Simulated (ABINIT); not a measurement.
**LiCl (Fm-3m): Bethe-Salpeter spectra with ABINIT**

Aim: the absorption spectrum of LiCl (Fm-3m) with electron-hole interaction, and what each part of the kernel does.

Main program and level: ABINIT 10.8.3; PBE and many-body steps on it, plane waves.

## (1) Set-up

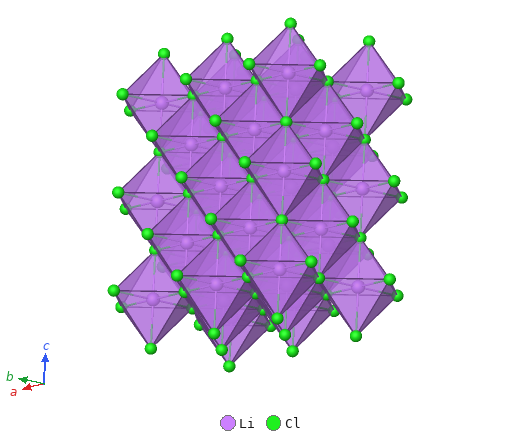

Start, viewed from a free direction; lithium purple, chlorine green. 2×1×2 cells are drawn. This picture shows the conventional cell, with its axes. Some periodic images of atoms are drawn too.

The cell and positions come from the Crystallography Open Database and are kept as given unless a step says otherwise.

## (2) Empty states on the mesh, 6×6×6 mesh, 199 bands

This step: ABINIT 10.8.3; DFT, PBE, plane waves, norm-conserving pseudopotentials.

The sums over transitions need many empty states on a uniform mesh; this step solves for them.

Contents of run.abi:

```
acell 3*1.0 Angstrom
rprim 
  0.000000000000 2.571500000000 2.571500000000
  2.571500000000 0.000000000000 2.571500000000
  2.571500000000 2.571500000000 -0.000000000000
ntypat 2
znucl 3 17
natom 2
typat 1 2
xred 
  0.000000000000 0.000000000000 0.000000000000
  0.500000000000 0.500000000000 0.500000000000
pp_dirpath "pseudos"
pseudos "Li.upf, Cl.upf"
ecut 33
ngkpt 6 6 6
nshiftk 1
shiftk 0 0 0
kptopt 1
chksymbreak 0
irdden 1
istwfk *1
nband 199
prtvol 0
optdriver 6
gwr_task "HDIAGO"
paral_kgb 0
occopt 1
indata_prefix "in"
outdata_prefix "out"
tmpdata_prefix "tmp"
```

Launch:

```console
OMP_NUM_THREADS=1 mpirun -n 8 abinit run.abi > log
```

Output:

```text
.Version 10.8.3 of ABINIT. v10.8.2 released Aug 2026.

 Symmetries : space group Fm -3 m (#225); Bravais cF (face-center cubic)
[... echo of the input left out ...]
== DATASET  1 ==================================================================
-   mpi_nproc: 8, omp_nthreads: 1 (-1 if OMP is not activated)

--- !DatasetInfo
iteration_state: {dtset: 1, }
dimensions: {natom: 2, nkpt: 16, mband: 199, nsppol: 1, nspinor: 1, nspden: 1, mpw: 2092, }
cutoff_energies: {ecut:  33.0, pawecutdg:  -1.0, }
[...]
Direct band gap semiconductor
 Fundamental gap:     6.285 (eV)
   VBM:     0.193 (eV) at k: [ 0.0000E+00,  0.0000E+00,  0.0000E+00]
   CBM:     6.477 (eV) at k: [ 0.0000E+00,  0.0000E+00,  0.0000E+00]
 Direct gap:         6.285 (eV) at k: [ 0.0000E+00,  0.0000E+00,  0.0000E+00]

== END DATASET(S) ==============================================================
================================================================================

 -outvars: echo values of variables after computation  --------
           etotal      0.0000000000E+00
            nband         199
             nkpt          16
          spgroup         225
 [... the other variables as echoed above ...]

 Calculation completed.
```

The job ended after 14 s (8 MPI ranks of AMD EPYC 7B13 (Zen 3), shared host; peak memory 2.4 GiB; 1.8 min of CPU time).

Numbers from this step:

| Quantity | Value |
| --- | --- |
| gap | 6.285 eV |
| k of the valence top | 0, 0, 0 |
| k of the conduction bottom | 0, 0, 0 |
| least direct gap | 6.285 eV |
| k points computed | 16 |
| lowest point of the top converged band, above the valence top | 168.3002 eV |

On this mesh the gap is 6.285 eV.

The density comes from a self-consistent run that is not shown.

## (3) Screening, 6×6×6 mesh, 191 bands, screening to 239.5 eV

The RPA dielectric matrix is built and inverted for each q.

This step: RPA screening on PBE, plane waves, norm-conserving pseudopotentials.

run.abi, as its differences from that of step 2:

```diff
@@ -20,10 +20,11 @@
 chksymbreak 0
-irdden 1
 istwfk *1
-nband 199
-prtvol 0
-optdriver 6
-gwr_task "HDIAGO"
-paral_kgb 0
 occopt 1
+irdwfk 1
+optdriver 3
+nband 191
+ecuteps 8.8
+inclvkb 2
+awtr 1
+symchi 1
 indata_prefix "in"
```

Output:

```text
.Version 10.8.3 of ABINIT. v10.8.2 released Aug 2026.

 Symmetries : space group Fm -3 m (#225); Bravais cF (face-center cubic)
[... echo of the input left out ...]
== DATASET  1 ==================================================================
-   mpi_nproc: 8, omp_nthreads: 1 (-1 if OMP is not activated)

--- !DatasetInfo
iteration_state: {dtset: 1, }
dimensions: {natom: 2, nkpt: 16, mband: 191, nsppol: 1, nspinor: 1, nspden: 1, mpw: 2092, }
cutoff_energies: {ecut:  33.0, pawecutdg:  -1.0, }
[...]
--------------------------------------------------------------------------------
[... chi0 elements left out ...]
 For q-point:  0.000010 0.000020 0.000030
  dielectric constant =   2.7541
  dielectric constant without local fields =   3.2520

  Average fulfillment of the sum rule on Im[epsilon] for q-point    1 :     88.99  [%]
[... wings left out ...]
  q-point number  2        q = ( 0.166667, 0.000000, 0.000000) [r.l.u.]
--------------------------------------------------------------------------------
[... chi0 elements left out ...]
  Average fulfillment of the sum rule on Im[epsilon] for q-point    2 :     92.29  [%]

 [... 14 further q-points ...]
```

Run time: 59 s. Hardware: 8 MPI ranks; peak memory 2.2 GiB; 7.9 min of CPU time.

This step gave:

```
ε∞ with local fields, on this mesh, along the program's q direction : 2.754
the same without local fields                                       : 3.252
plasma frequency                                                    : 20.14 eV
plane waves in the screening matrix                                 : 283
```

Local fields lower ε∞ by 15 %.

## (4) Self-energy, 6×6×6 mesh, 191 bands, screening to 239.5 eV

The self-energy is evaluated for the states that the input lists, and the levels follow from it, in one-shot runs by the linearised quasiparticle equation.

This step: G0W0 on PBE, plane waves, norm-conserving pseudopotentials.

run.abi, as its differences from that of step 3:

```diff
@@ -23,8 +23,15 @@
 irdwfk 1
-optdriver 3
+optdriver 4
 nband 191
+gwcalctyp 0
+ecutsigx 33
+symsigma 1
+nkptgw 1
+kptgw 
+  0.0000000000 0.0000000000 0.0000000000
+bdgw 
+  3 9
 ecuteps 8.8
-inclvkb 2
-awtr 1
-symchi 1
+irdscr 1
+ppmodel 1
 indata_prefix "in"
```

Output:

```text
.Version 10.8.3 of ABINIT. v10.8.2 released Aug 2026.

 Symmetries : space group Fm -3 m (#225); Bravais cF (face-center cubic)
[... echo of the input left out ...]
== DATASET  1 ==================================================================
-   mpi_nproc: 8, omp_nthreads: 1 (-1 if OMP is not activated)

--- !DatasetInfo
iteration_state: {dtset: 1, }
dimensions: {natom: 2, nkpt: 16, mband: 191, nsppol: 1, nspinor: 1, nspden: 1, mpw: 2092, }
cutoff_energies: {ecut:  33.0, pawecutdg:  -1.0, }
[...]
7  11.985  -9.607  -4.365  -3.822   0.840  -0.190  -8.414   1.192  13.177
        8  11.985  -9.607  -4.365  -3.822   0.840  -0.190  -8.414   1.192  13.177
        9  11.985  -9.607  -4.365  -3.822   0.840  -0.190  -8.414   1.192  13.177

== END DATASET(S) ==============================================================
================================================================================

 -outvars: echo values of variables after computation  --------
           etotal      0.0000000000E+00
            nband         191
             nkpt          16
          spgroup         225
 [... the other variables as echoed above ...]

 Calculation completed.
```

Wall time 13 s (8 MPI ranks); peak memory 2.4 GiB.

Numbers from this step:

| Quantity | Value |
| --- | --- |
| G0W0 gap on the points computed | 9.008 eV |
| starting gap on the mesh | 6.285 eV |
| k of the valence top | 0, 0, 0 |
| k of the conduction bottom | 0, 0, 0 |
| least direct G0W0 gap on the computed points | 9.008 eV |

The gap on the mesh goes from 6.28 eV to 9.01 eV, a correction of +2.72 eV.

The gap opens by 2.723 eV; the next steps shift the empty bands rigidly by 2.723 eV.

## (5) Excitons

Optical absorption needs the electron-hole interaction, solved here in a basis of vertical transitions on the mesh.

This step: Bethe-Salpeter equation on PBE with a scissors shift, plane waves, norm-conserving pseudopotentials.

run.abi, as its differences from that of step 4:

```diff
@@ -23,15 +23,17 @@
 irdwfk 1
-optdriver 4
-nband 191
-gwcalctyp 0
-ecutsigx 33
-symsigma 1
-nkptgw 1
-kptgw 
-  0.0000000000 0.0000000000 0.0000000000
-bdgw 
-  3 9
-ecuteps 8.8
+optdriver 99
+bs_calctype 1
+mbpt_sciss 2.723 eV
+bs_loband 3
+nband 8
+bs_exchange_term 1
+bs_coulomb_term 11
+bs_coupling 0
+bs_algorithm 1
+bs_freq_mesh 0 15 0.1 eV
+zcut 0.15 eV
+ecuteps 4
+ecutwfn 16.5
+inclvkb 2
 irdscr 1
-ppmodel 1
 indata_prefix "in"
```

Output:

```text
.Version 10.8.3 of ABINIT. v10.8.2 released Aug 2026.

 Symmetries : space group Fm -3 m (#225); Bravais cF (face-center cubic)
[... echo of the input left out ...]
== DATASET  1 ==================================================================
-   mpi_nproc: 8, omp_nthreads: 1 (-1 if OMP is not activated)

--- !DatasetInfo
iteration_state: {dtset: 1, }
dimensions: {natom: 2, nkpt: 16, mband: 8, nsppol: 1, nspinor: 1, nspden: 1, mpw: 754, }
cutoff_energies: {ecut:  16.5, pawecutdg:  -1.0, }
electrons: {nelect:   1.00000000E+01, charge:   0.00000000E+00, occopt:   1.00000000E+00, tsmear:   1.00000000E-02, }

 Exciton: Calculation of dielectric properties by solving the Bethe-Salpeter equation
 in frequency domain and reciprocal space on a transitions basis set.
 Based on a program developed by L. Reining, V. Olevano, F. Sottile,
 S. Albrecht, and G. Onida. Incorporated in ABINIT by M. Giantomassi.

.Using double precision arithmetic ; gwpc =  8

[... cell and pseudopotentials left out ...]
--------------------------------------------------------------------------------

 ==== K-mesh for the wavefunctions ====
 Number of points in the irreducible wedge :    16
[... list of points left out ...]
 Together with 48 symmetry operations and time-reversal symmetry
 yields   216 points in the full Brillouin Zone.

 ==== Q-mesh for the screening function ====
 Number of points in the irreducible wedge :    16
[... list of points left out ...]
 Together with 48 symmetry operations and time-reversal symmetry
 yields   216 points in the full Brillouin Zone.

 vcoul_init : cutoff-mode = AUXILIARY_FUNCTION
 q-points for optical limit:   1
     1)      0.000010    0.000020    0.000030
 setmesh: FFT mesh size selected  =    20x   20x   20
          total number of points  =         8000

 ==== Fundamental parameters for the solution of the Bethe-Salpeter equation: ====
 Algorithm: Direct diagonalization.
 Dimension of the v, W matrices,  npweps  = 89
 Cutoff for the wavefunctions,    npwwfn  = 725
 Number of k-points in the IBZ,   nkibz   = 16
 Highest empty band included,     nband   = 8
 === Spin UP ===
 Number of resonant transitions          1944
 Lowest occupied state                   3
 Highest occupied state                  5
 Lowest unoccupied state                 6
 Highest unoccupied state                8
 Minimum frequency [eV]           Emin    =   0.00
 Maximum frequency [eV]           Emax    =  15.00
 Frequency step [eV]              dE      =   0.10
 Lorentzian broadening [eV]       eta     =   0.15
 RPA L0 with KS energies and KS wavefunctions
 Scissors operator energy [eV] =          2.72
 Local fields effects (v term) included
 Excitonic effects (W term) included
 Full W_GG' included
 W is read from an external SCR file
 Resonant-only calculation (Hermitian case)

 Calculating epsilon_Macro(q-->0,w), along the following directions:
 q = (  0.893048  0.000000  0.000000) [r.l.u.]
 q = (  0.000000  0.893048  0.000000) [r.l.u.]
 q = (  0.000000  0.000000  0.893048) [r.l.u.]
 q = (  0.000000  0.773402  0.773402) [r.l.u.]
 q = (  0.773402  0.000000  0.773402) [r.l.u.]
 q = (  0.773402  0.773402  0.000000) [r.l.u.]
 Number of electrons calculated from density =    9.9945; Expected =   10.0000
 average of density, n =  0.043549
 r_s =    1.7632
 omega_plasma =   20.1300 [eV]

. Writing resonant excitonic Hamiltonian on file out_BSR; file size=   0.03 [Gb].
 Direct diagonalization of the resonant excitonic Hamiltonian, Matrix size= 1944
. Using LAPACK sequential version.
 Excitonic eigenvalues in eV up to n=   32
   8.06034   8.07600   8.07757   8.53578   8.56798   8.57120   8.82619   8.83193
   8.83330   8.89549   8.89608   8.92919   8.92927   8.93053   8.93513   8.93516
   8.93722   8.95245   8.95246   9.02060   9.02062   9.02139   9.02716   9.02723
   9.04274   9.04465   9.04470   9.16661   9.16682   9.19605   9.20223   9.20256

 First excitonic eigenvalue=    8.06 [eV]
 Last  excitonic eigenvalue=   17.24 [eV]

 GW  direct gap       9.01  0.00 [eV]
 EXC direct gap       8.06  0.00 [eV]
 EXC binding energy   0.95  0.00 [eV]

 Excitonic eigenvalues up to the GW energy gap [eV]
  1 (  8.06  0.00)
  2 (  8.08  0.00)
  3 (  8.08  0.00)
  4 (  8.54  0.00)
  5 (  8.57  0.00)
  6 (  8.57  0.00)
[...]
17 (  8.94  0.00)
 18 (  8.95  0.00)
 19 (  8.95  0.00)

 Macroscopic dielectric function:
 omega [eV] <KS_RPA_nlf>  <GW_RPA_nlf>  <BSE>
   0.0000   2.8277   0.0000   2.4127   0.0000   2.6227   0.0000
   0.1000   2.8279   0.0007   2.4128   0.0003   2.6228   0.0005
   0.2000   2.8286   0.0013   2.4131   0.0006   2.6233   0.0010
   0.3000   2.8297   0.0020   2.4136   0.0009   2.6241   0.0015
   0.4000   2.8313   0.0027   2.4143   0.0012   2.6253   0.0019
   0.5000   2.8332   0.0033   2.4152   0.0015   2.6267   0.0024
   0.6000   2.8357   0.0040   2.4163   0.0018   2.6285   0.0029
   0.7000   2.8386   0.0047   2.4176   0.0021   2.6306   0.0034
   0.8000   2.8420   0.0054   2.4191   0.0024   2.6330   0.0039
   0.9000   2.8458   0.0061   2.4208   0.0027   2.6358   0.0044

 Writing KS-RPA macroscopic dielectric function without local fields to file: out_RPA_NLF_MDF
 Writing GW-RPA macroscopic dielectric function without local fields to file: out_GW_NLF_MDF
 Writing EXC Macroscopic dielectric function to file: out_EXC_MDF

== END DATASET(S) ==============================================================
================================================================================

 -outvars: echo values of variables after computation  --------
           etotal      0.0000000000E+00
            nband           8
             nkpt          16
          spgroup         225
 [... the other variables as echoed above ...]

 Calculation completed.
```

Run time: 38 s. Hardware: 8 MPI ranks; peak memory 0.73 GiB.

This step gave:

```
direct gap of the transition levels                            : 9.008 eV
transitions in the window                                      : 1944
first strong exciton (over a fiftieth of the strongest listed) : 8.060 eV
lowest state                                                   : 8.060 eV
binding of the lowest state below the direct gap               : 0.9477 eV
Coulomb term of one mesh cell                                  : 0.7638 eV
```

The binding is 1.2 times the screened Coulomb term of one mesh cell (0.76 eV), so it is not shown settled.

The lowest state lies at 8.060 eV, 0.948 eV under the direct gap.

Lines within 3 meV are set at the lowest of them, and the highest group, which the list may cut short, is left out; lines within 3 meV are set at the lowest of them, and the highest group, which the list may cut short, is left out. Exciton lines, with heights relative to the strongest:

| position (eV) | lines merged | oscillator strength, relative |
| --- | --- | --- |
| 8.060 | 1 | 61 |
| 8.076 | 2 | 100 |
| 8.536 | 1 | 63 |
| 8.568 | 1 | 58 |
| 8.571 | 1 | 58 |
| 8.826 | 1 | 0.0 |
| 8.832 | 2 | 0.0 |
| 8.896 | 2 | 0.0 |

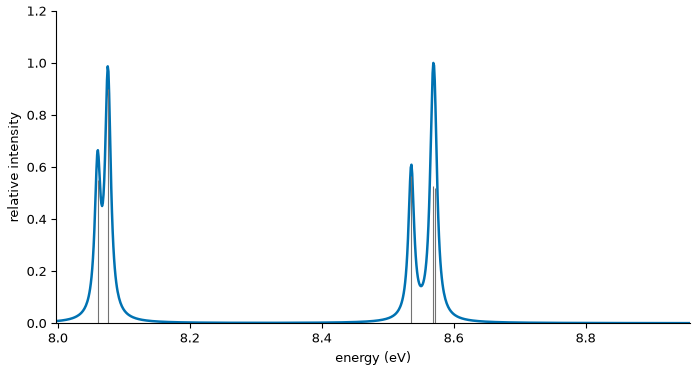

The exciton spectrum, broadened with Lorentzians of width 0.010 eV; bars mark the lines.

The ε₂ has structure finer than the step of the table below, so its rows give means over 1 eV, whole bins alone (the curve runs from 0 to 15 eV). Peaks (eV: height): BSE 8.1: 8.10, 8.6: 8.44, 9.9: 3.88, 10.6: 3.56, 11.6: 4.47, 13.2: 4.65; no electron-hole interaction 9.8: 3.54, 10.8: 5.75, 11.4: 6.27, 12.4: 7.10, 12.9: 8.67; Kohn-Sham, no shift 7.1: 3.48, 8.1: 5.71, 8.7: 6.26, 10.2: 8.52.

Mean over the three Cartesian directions of q; broadening 0.15 eV; transition window only. Limits: finite bands, cutoff and mesh; exciton not shown settled in the k mesh. The ε₂ by photon energy; means over each step:

| photon energy (eV) | BSE | no electron-hole interaction | Kohn-Sham, no shift |
| --- | --- | --- | --- |
| 1 | 0.00499 | 0.00302 | 0.00685 |
| 2 | 0.0107 | 0.00634 | 0.0149 |
| 3 | 0.0183 | 0.0103 | 0.0262 |
| 4 | 0.0298 | 0.0154 | 0.0448 |
| 5 | 0.0505 | 0.0228 | 0.0858 |
| 6 | 0.0992 | 0.0344 | 0.343 |
| 7 | 0.318 | 0.0560 | 2.08 |
| 8 | 4.32 | 0.112 | 4.11 |
| 9 | 3.50 | 0.518 | 4.63 |
| 10 | 3.05 | 2.57 | 6.95 |
| 11 | 3.08 | 4.94 | 5.21 |
| 12 | 3.88 | 4.85 | 2.19 |
| 13 | 4.09 | 7.12 | 0.748 |
| 14 | 2.64 | 4.17 | 0.165 |

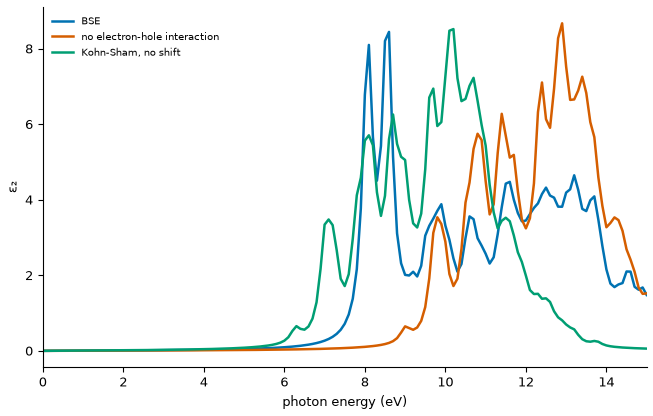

ε₂ against photon energy.

## (6) Triplet (no exchange term)

run.abi, as its differences from that of step 5:

```diff
@@ -27,4 +27,4 @@
 bs_loband 3
-nband 8
-bs_exchange_term 1
+nband 7
+bs_exchange_term 0
 bs_coulomb_term 11
@@ -32,3 +32,3 @@
 bs_algorithm 1
-bs_freq_mesh 0 15 0.1 eV
+bs_freq_mesh 0 13 0.1 eV
 zcut 0.15 eV
```

Output:

```text
.Version 10.8.3 of ABINIT. v10.8.2 released Aug 2026.

 Symmetries : space group Fm -3 m (#225); Bravais cF (face-center cubic)
[... echo of the input left out ...]
== DATASET  1 ==================================================================
-   mpi_nproc: 8, omp_nthreads: 1 (-1 if OMP is not activated)

--- !DatasetInfo
iteration_state: {dtset: 1, }
dimensions: {natom: 2, nkpt: 16, mband: 7, nsppol: 1, nspinor: 1, nspden: 1, mpw: 754, }
cutoff_energies: {ecut:  16.5, pawecutdg:  -1.0, }
electrons: {nelect:   1.00000000E+01, charge:   0.00000000E+00, occopt:   1.00000000E+00, tsmear:   1.00000000E-02, }

 Exciton: Calculation of dielectric properties by solving the Bethe-Salpeter equation
 in frequency domain and reciprocal space on a transitions basis set.
 Based on a program developed by L. Reining, V. Olevano, F. Sottile,
 S. Albrecht, and G. Onida. Incorporated in ABINIT by M. Giantomassi.

.Using double precision arithmetic ; gwpc =  8

[... cell and pseudopotentials left out ...]
--------------------------------------------------------------------------------

 ==== K-mesh for the wavefunctions ====
 Number of points in the irreducible wedge :    16
[... list of points left out ...]
 Together with 48 symmetry operations and time-reversal symmetry
 yields   216 points in the full Brillouin Zone.

 ==== Q-mesh for the screening function ====
 Number of points in the irreducible wedge :    16
[... list of points left out ...]
 Together with 48 symmetry operations and time-reversal symmetry
 yields   216 points in the full Brillouin Zone.

 vcoul_init : cutoff-mode = AUXILIARY_FUNCTION
 q-points for optical limit:   1
     1)      0.000010    0.000020    0.000030
 setmesh: FFT mesh size selected  =    20x   20x   20
[...]
average of density, n =  0.043549
 r_s =    1.7632
 omega_plasma =   20.1300 [eV]

. Writing resonant excitonic Hamiltonian on file out_BSR; file size=   0.01 [Gb].
 Direct diagonalization of the resonant excitonic Hamiltonian, Matrix size= 1296
. Using LAPACK sequential version.
 Excitonic eigenvalues in eV up to n=   32
   7.99705   8.01799   8.01981   8.49434   8.52598   8.52891   8.82421   8.83476
   8.83578   8.89367   8.89414   8.92998   8.93000   8.93146   8.93153   8.93294
   8.93323   8.95081   8.95084   9.01870   9.01874   9.01956   9.02716   9.02726
   9.04274   9.04486   9.04497   9.16429   9.16473   9.19208   9.20101   9.20132

 First excitonic eigenvalue=    8.00 [eV]
 Last  excitonic eigenvalue=   14.61 [eV]

 GW  direct gap       9.01  0.00 [eV]
 EXC direct gap       8.00  0.00 [eV]
 EXC binding energy   1.01  0.00 [eV]

 Excitonic eigenvalues up to the GW energy gap [eV]
  1 (  8.00  0.00)
  2 (  8.02  0.00)
  3 (  8.02  0.00)
[...]
18 (  8.95  0.00)
 19 (  8.95  0.00)

 Macroscopic dielectric function:
 omega [eV] <KS_RPA_nlf>  <GW_RPA_nlf>  <BSE>
   0.0000   2.5034   0.0000   2.1527   0.0000   2.3976   0.0000
   0.1000   2.5036   0.0006   2.1528   0.0003   2.3978   0.0005
   0.2000   2.5042   0.0012   2.1531   0.0005   2.3982   0.0009
[...]
0.8000   2.5159   0.0047   2.1582   0.0021   2.4077   0.0038
   0.9000   2.5193   0.0054   2.1597   0.0023   2.4104   0.0043

 Writing KS-RPA macroscopic dielectric function without local fields to file: out_RPA_NLF_MDF
 Writing GW-RPA macroscopic dielectric function without local fields to file: out_GW_NLF_MDF
 Writing EXC Macroscopic dielectric function to file: out_EXC_MDF

== END DATASET(S) ==============================================================
================================================================================

 -outvars: echo values of variables after computation  --------
           etotal      0.0000000000E+00
            nband           7
             nkpt          16
          spgroup         225
 [... the other variables as echoed above ...]

 Calculation completed.
```

Elapsed: 15 s, on 8 MPI ranks; peak memory 0.69 GiB; 2 min of CPU time.

The lowest triplet lies at 7.997 eV; without spin-orbit coupling triplets are dark, so no spectrum is read.

(Part 1 of 3 ends here.)

[Paths, hosts, dates, memory and timing lines, banners, echoed tables and standing remarks are left out of the program output.]

[Logs are printed without paths, hosts, clocks, repeated set-up lines and the standing remarks that a program may print on its own settings, such as how far it seeks lower states.]

[Runs of the session that timed out or met a known fault of the program may be left out.]

[Hosts, paths, dates, database ids (printed as entryN), source tags and the programs' standing remarks are cut or masked in the printed files.]

[G0W0 gaps are taken among the corrected bands and points alone; a level outside them can change the order at an edge.]

[Where the unnamed code stands beside ABINIT at settings called matched, ABINIT's density can come from a denser mesh and the files from another edition; pairs whose starting gaps differed by over 0.03 eV were left out, so agreement reads better than it is.]
